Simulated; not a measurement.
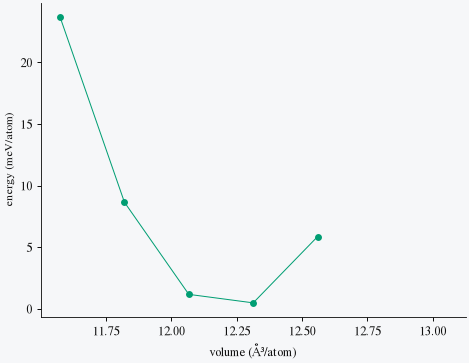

Plotted: energy against volume for FeSi₂, space group P4/mmm (No. 123).

Structure:
```xyz
3
Lattice="2.6840 0.0000 0.0000 0.0000 2.6840 0.0000 0.0000 0.0000 5.1280" Properties=species:S:1:pos:R:3 pbc="T T T"
Fe    0.0000    0.0000    0.0000
Si    1.3420    1.3420    3.7434
Si    1.3420    1.3420    1.3846
```

Computed with an electronic-structure code: plane-wave DFT, collinear spins; energies at scaled volumes of the given cell, shape and fractions fixed, counted from the fit's minimum, third-order Birch-Murnaghan fit. Level: PBEsol, collinear spin.

| setting | value |
| --- | --- |
| k mesh | 10×10×5 |
| occupations | Fermi–Dirac |
| smearing width | 0.05 eV |
| potentials | built-in PAW |
| wave cutoff | 420 eV |
| density cutoff | 1680 eV |

The points at volume 12.81 Å³/atom and 13.05 Å³/atom are left out of the plot. What values does the calculation give there?

```csv
volume (Å³/atom),energy (meV/atom)
12.81,16.66
13.05,32.22
```

Limits of the calculation: shape and atomic fractions are frozen while scaling, which makes layered, chain and framework solids too stiff.

Time and hardware: a run of the PBEsol equation of state behind this (3 atoms in its input) needed 51 s (wall time) on one thread of Intel Xeon at 2.3 GHz. The host was shared, and the program was a development build.
